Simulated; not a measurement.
# Run report: CrAgS2, single-point calculation

- system: CrAgS2 (R3m, 4 atoms in the cell)
- method: DFT, PBE, plane waves, PAW, spin-polarised

The structure derives from an entry of the Crystallography Open Database.

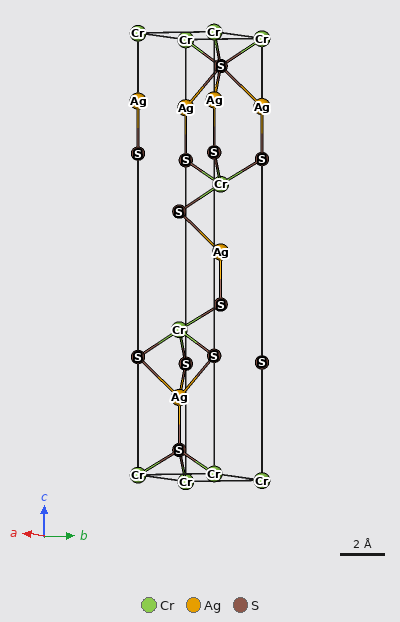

*The input geometry (ball-and-stick view of the cell 3 times as large as that of the calculation, set on its symmetry axes, seen at an oblique angle). An atom can appear more than once, as a periodic image.*

Near neighbours in the periodic cell (some may lie outside the picture): Cr has 6 S at 2.38 to 2.43 Å; Ag has 4 S at 2.41 to 2.70 Å; S has 1 Ag at 2.41 Å and 3 Cr at 2.38 Å; S has 3 Ag at 2.70 Å and 3 Cr at 2.43 Å.

The input
```yaml
crystal:
  lattice:
    - [1.75682314103, 1.014302313359, 6.764004703151]
    - [-1.75682314103, 1.014302313359, 6.764004703151]
    - [-1.792780714513e-34, -2.028604626817, 6.764004703136]
  atoms:
    - { symbol: Cr, position: [0.0007795767962248, 0.0007795767962248, 0.0007795767962248], spin: 3.0 }
    - { symbol: Ag, position: [0.1542039593316, 0.1542039593316, 0.1542039593316] }
    - { symbol: S, position: [0.2730290674531, 0.2730290674531, 0.2730290674531] }
    - { symbol: S, position: [0.7333873964191, 0.7333873964191, 0.7333873964191] }
basis:
  ecutwfc: "800 eV"
  ecutrho_ratio: 4
kpoints:
  mp_grid: { grid: [8, 8, 8] }
hamiltonian:
  xc: pbe
scf:
  occupations: { method: gaussian, width: 0.05 }
output:
  forces: true
  stress: true
magnetization:
  spin_polarized: true
```

Command:
```bash
dft run input.yaml --threads 4 --pin off --max-ram 8192MiB --backend cpu --events-out ev --progress --plain --runs-dir out
```

Output
```
basis.fft_grid_basis auto: the FFT boxes are laid along the combinations [[1, 0, -1], [0, 1, -1], [0, 0, 1]] of the cell's own vectors, 3.514, 3.514 and 7.062 Å long. The dense box has 36×36×72 points. Along the cell's own vectors, as sized, it would have 72×72×72, 4.00 times as many. Of the 6 symmetry operations that the crystal satisfies within crystal.symmetry.tolerance (time reversal apart; of a slab, those that keep its plane) the dense box along the cell's own vectors carries 6, and the one as laid loses 4 of those. basis.fft_grid_basis: typed keeps the cell's own vectors: state it where this run's energies or levels are differenced outside the engine with another run's, or held beside a run that keeps those vectors.
Engine: dft, aarch64-unknown-linux-gnu
Pseudopotentials: kind: paw
Pseudopotential: Cr, paw, valence charge 14, recommended cutoff 420 eV (normal), Cr.paw
Pseudopotential: Ag, paw, valence charge 19, recommended cutoff 420 eV (normal), Ag.paw
Pseudopotential: S, paw, valence charge 6, recommended cutoff 420 eV (normal), S.paw
Functional definition: PBE
  parameter kappa = 0.804
  parameter beta = 0.06672455060314922
  exchange = pbe_x(kappa = kappa, mu = beta*pi^2/3)
  correlation = pbe_c(beta = beta)
Crystal: 4 atoms, lattice volume = 72.319 Å³
Basis set: ecut = 800 eV, 3709 PW (Γ), FFT grids on a1−a3, a2−a3, a3, exchange–correlation on 72×72×144 points (8 copies of the dense FFT grid, shifted against one another)
Bands: 29, of which v1, the nominal top of the filled ones, is band 23 counted from 1 (22 counted from 0)
Symmetry: 6 space group operations
Space group: R3m (ITA 160), of the structure as read, at distance tolerance 4.2e-5 Å
Magnetic group: BNS 160.65 (UNI 1295), of the structure as read, at distance tolerance 4.2e-5 Å
k-points: 65 of 512 (time reversal used)
Non-local potential: Cr, projectors of the file, l = 0: 3, l = 1: 2, l = 2: 3, l = 3: 1
Non-local potential: Ag, projectors of the file, l = 0: 3, l = 1: 2, l = 2: 2, l = 3: 1
Non-local potential: S, projectors of the file, l = 0: 2, l = 1: 2, l = 2: 2
PAW form: soft (Blöchl's): semilocal exchange-correlation on the pseudo side does not see the compensation charge
PAW one-centre angular grid: Cr, 590 points (default); XC on 64 Gauss nodes
PAW one-centre angular grid: Ag, 590 points (default); XC on 64 Gauss nodes
PAW one-centre angular grid: S, 110 points (default); XC on 64 Gauss nodes
Initial density: superposition of atomic densities (chi_scale 0.1, normalization cell, long waves kept (reshape's long-wave potential 0.18 eV rms))
Starting moments: Σ|m| = 3 μB on 1 of 4 sites
Initial wavefunctions: pseudopotential atomic-orbital guess
Functional: x = pbe(κ = 0.804, μ = 0.2195149727645171), c = pbe(β = 0.06672455060314922)
SCF iter   1: F=—  HF=-12775.841072 eV  |F-HF|=—  |Δ(HF+E_count)|=         —  Δρ=3.94e-2 (↑3.94e-2 ↓3.29e-2)  dr2=9.02e0  dr2_m=2.57e-1  M=3.000 μB ∫|m|=3.204 μB  β_m=0.30  ethr=3.10e-3  ⟨swp⟩=5.4  Hψ=15233  notcnv=0
Mixer restart at iter 1: flushing history
preconditioner: auto → Resta (q_TF=auto, 2.521 Å⁻¹)  ε∞=10.4  [insulator: Δε(μ)=0.277 eV  Ē_g=7.678 eV  σ=0.050 eV  W_gap=1.00  n_scr=22 (ndim 8)  ℏωp=23.5 eV  f_vac=0.001  D(μ)=0.00/eV (n_scr^D=0)  ε∞_Penn≈10.4]
spin=Collinear: Resta preconditioning applied to the charge; magnetization (m = ρ↑ − ρ↓) channel mixes plain (no charge-response kernel on spin).
SCF iter   2: F=—  HF=-12774.870888 eV  |F-HF|=—  |Δ(HF+E_count)|=   9.70e-1  Δρ=2.10e-2 (↑2.10e-2 ↓1.99e-2)  dr2=2.54e0  dr2_m=1.27e-1  M=3.000 μB ∫|m|=3.209 μB  β_m=0.43  ethr=3.10e-3  ⟨swp⟩=2.3  Hψ=6318  notcnv=0  defer=198
SCF iter   3: F=—  HF=-12774.437258 eV  |F-HF|=—  |Δ(HF+E_count)|=   4.34e-1  Δρ=1.04e-2 (↑1.04e-2 ↓9.38e-3)  dr2=5.21e-1  dr2_m=3.27e-2  M=3.000 μB ∫|m|=3.241 μB  β_m=0.52  ethr=3.10e-3  ⟨swp⟩=2.2  Hψ=5512  notcnv=0  defer=188
SCF iter   4: F=—  HF=-12774.354627 eV  |F-HF|=—  |Δ(HF+E_count)|=   8.26e-2  Δρ=2.78e-3 (↑2.78e-3 ↓2.40e-3)  dr2=2.39e-2  dr2_m=1.49e-4  M=3.000 μB ∫|m|=3.250 μB  β_m=0.60  ethr=1.16e-3  ⟨swp⟩=2.4  Hψ=5458  notcnv=0  defer=188
SCF iter   5: F=—  HF=-12774.354687 eV  |F-HF|=—  |Δ(HF+E_count)|=         —  Δρ=1.35e-3 (↑1.24e-3 ↓1.35e-3)  dr2=6.47e-3  dr2_m=6.59e-5  M=3.000 μB ∫|m|=3.254 μB  β_m=0.60  ethr=5.32e-5  ⟨swp⟩=2.7  Hψ=7043  notcnv=0  defer=180
Mixer restart at iter 5: flushing history
SCF iter   6: F=—  HF=-12774.355932 eV  |F-HF|=—  |Δ(HF+E_count)|=   1.25e-3  Δρ=7.15e-4 (↑7.15e-4 ↓6.72e-4)  dr2=1.78e-3  dr2_m=3.24e-5  M=3.000 μB ∫|m|=3.254 μB  β_m=0.80  ethr=1.44e-5  ⟨swp⟩=2.8  Hψ=5551  notcnv=0  defer=181
SCF iter   7: F=—  HF=-12774.357145 eV  |F-HF|=—  |Δ(HF+E_count)|=   1.21e-3  Δρ=3.18e-4 (↑3.12e-4 ↓3.18e-4)  dr2=4.15e-4  dr2_m=2.80e-6  M=3.000 μB ∫|m|=3.253 μB  β_m=0.82  ethr=3.96e-6  ⟨swp⟩=2.5  Hψ=6341  notcnv=0  defer=181
SCF iter   8: F=—  HF=-12774.357273 eV  |F-HF|=—  |Δ(HF+E_count)|=   1.27e-4  Δρ=1.77e-4 (↑1.77e-4 ↓1.65e-4)  dr2=1.50e-4  dr2_m=1.37e-7  M=3.000 μB ∫|m|=3.253 μB  β_m=0.88  ethr=9.23e-7  ⟨swp⟩=2.0  Hψ=5996  notcnv=0  defer=181
SCF iter   9: F=—  HF=-12774.357287 eV  |F-HF|=—  |Δ(HF+E_count)|=   1.40e-5  Δρ=2.06e-4 (↑2.06e-4 ↓8.57e-5)  dr2=5.43e-5  dr2_m=2.79e-6  M=3.000 μB ∫|m|=3.252 μB  β_m=0.77  ethr=3.33e-7  ⟨swp⟩=2.0  Hψ=5383  notcnv=0  defer=181
SCF iter  10: F=—  HF=-12774.357287 eV  |F-HF|=—  |Δ(HF+E_count)|=   6.21e-7  Δρ=6.94e-5 (↑6.94e-5 ↓4.85e-5)  dr2=1.21e-5  dr2_m=9.31e-8  M=3.000 μB ∫|m|=3.252 μB  β_m=0.88  ethr=1.21e-7  ⟨swp⟩=2.3  Hψ=5411  notcnv=0  defer=181
SCF iter  11: F=—  HF=-12774.357289 eV  |F-HF|=—  |Δ(HF+E_count)|=   1.91e-6  Δρ=9.71e-6 (↑8.82e-6 ↓9.71e-6)  dr2=3.67e-7  dr2_m=1.34e-9  M=3.000 μB ∫|m|=3.252 μB  β_m=0.94  ethr=2.69e-8  ⟨swp⟩=2.7  Hψ=6118  notcnv=0  defer=181
SCF iter  12: F=—  HF=-12774.357289 eV  |F-HF|=—  |Δ(HF+E_count)|=   2.34e-7  Δρ=1.73e-6 (↑1.73e-6 ↓1.66e-6)  dr2=1.31e-8  dr2_m=1.80e-10  M=3.000 μB ∫|m|=3.252 μB  β_m=0.97  ethr=8.15e-10  ⟨swp⟩=2.0  Hψ=5525  notcnv=0  defer=181
SCF iter  13: F=-12774.357289 eV  HF=-12774.357289 eV  |F-HF|=1.46e-10  |Δ(HF+E_count)|=   1.25e-8  Δρ=6.56e-7 (↑6.16e-7 ↓6.56e-7)  dr2=1.69e-9  dr2_m=4.48e-12  M=3.000 μB ∫|m|=3.252 μB  ethr=2.90e-11  ⟨swp⟩=2.0  Hψ=11093  notcnv=0
SCF 1 converged in 13 iterations: F = -12774.357289 eV  dr2 = 1.69e-9
  greatest PAW one-centre occupation: 1.000 electrons in one spin orbital (limit 2), on the Ag atom at site 1 (counted from 0), in its partial waves of l = 0
```

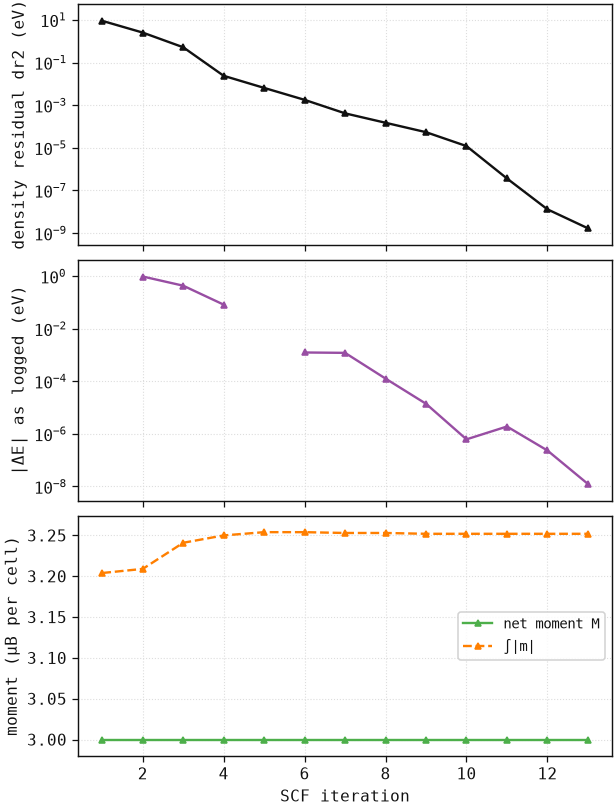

*Convergence of the self-consistent field: density residual dr2, size of the energy change and magnetic moment against the SCF iteration.*

The residual falls at every step. The net moment stays at 3.0 μB per cell.

```
SCF converged after 13 iterations
Magnetization: 3.0000 μB (24.0000 up, 21.0000 down)
Absolute magnetization: 3.2546 μB (∫|ρ↑−ρ↓|, with the PAW one-centre terms)
Spin contamination: 0.0569 ħ² per cell (⟨S²⟩ above its minimum at these occupations)
Per-site moments (μB) at R_I (Å): [(2.6479697238596174, 0.9806429205887633), (0.0112206020754691, 0.9946203178547518), (-0.05368668635873973, 0.9806429205887633), (-0.0162578632228856, 1.0024421880024257)]
Free energy (F): -12774.357289 eV
Harris-Foulkes:  -12774.357289 eV  (|F-HF|=1.46e-10)
Internal energy: -12774.357289 eV  (E = F + TS)
E sigma→0 (E₀):  -12774.357289 eV
Fermi energy:    10.611645 eV
--- Per-component energies (eV) ---
  E_band       = -578.780263
  E_kinetic    = 1084.237468
  E_local      = -5054.739881  (includes V_loc(G=0)·N_el)
  E_nonlocal   = 220.243892
  E_hartree    = 2211.755510
  E_xc         = -517.627084
  E_vxc        = -586.369536  (∫ρ·V_xc dr)
  E_paw        = -6301.362786  (= ΣΔE_a)
  E_vpaw       = -665.661481  (= ΣTr[D̂ρ^β])
  E_aug_tail   = -0.000036  (compensation charges beyond the density's cutoff)
  E_ewald      = -4416.864372
  E_smearing   = -0.000000  (= −TS)
  E_closure    = -0.000000  (closes the sum)
  Σ components = -12774.357289   (vs F -12774.357289, Δ=0.00e0)
--- Forces (eV/Å), atoms counted from 1 ---
  atom   1  Cr     0.00000000     0.00000000    -0.00468795
  atom   2  Ag     0.00000000     0.00000000    -0.00124989
  atom   3  S      0.00000000    -0.00000000     0.00686836
  atom   4  S      0.00000000     0.00000000    -0.00092885
  max |Σ_I F_I| component: 1.67e-6 eV/Å
--- Stress (GPa, compression-positive) ---
        1.622562       0.000000       0.000000
        0.000000       1.622562      -0.000000
        0.000000      -0.000000       1.638786
  P = ⅓ Tr σ = 1.6280 GPa (16.280 kbar)
```

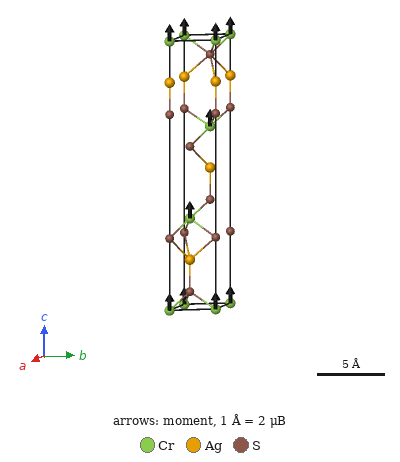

*Magnetic moments of the sites as black arrows (ball-and-stick view of the cell 3 times as large as that of the calculation, set on its symmetry axes, seen slightly off an axis); small moments hardly show. The run is collinear, so the axis drawn is arbitrary.*

Site moments: Cr1 (2.65 μB); S3 (−0.05 μB). They are counted near the atoms and needn't add up to the moment of the cell. Atoms are counted from 1 in the order of the input.

Summary

| quantity | value |
| --- | --- |
| outcome | converged |
| space group (tolerance 0.01 Å) | R3m (160) |
| electrons treated | 45 |
| free energy | −12774.3573 eV |
| Fermi energy | 10.612 eV |
| net moment of the cell | 3.00 μB |
| integrated absolute moment | 3.25 μB |
| pressure | 1.63 GPa |
| largest force (length of the vector) | 0.007 eV/Å |
| hardware | 4 threads of Arm Neoverse V2, 24 GiB of memory available, shared host |
| wall time | 17 s (CPU time 68 s) |
| peak memory | 0.84 GiB |

Remarks

Settings chosen away from the usual ones: basis.ecutwfc = "800 eV".
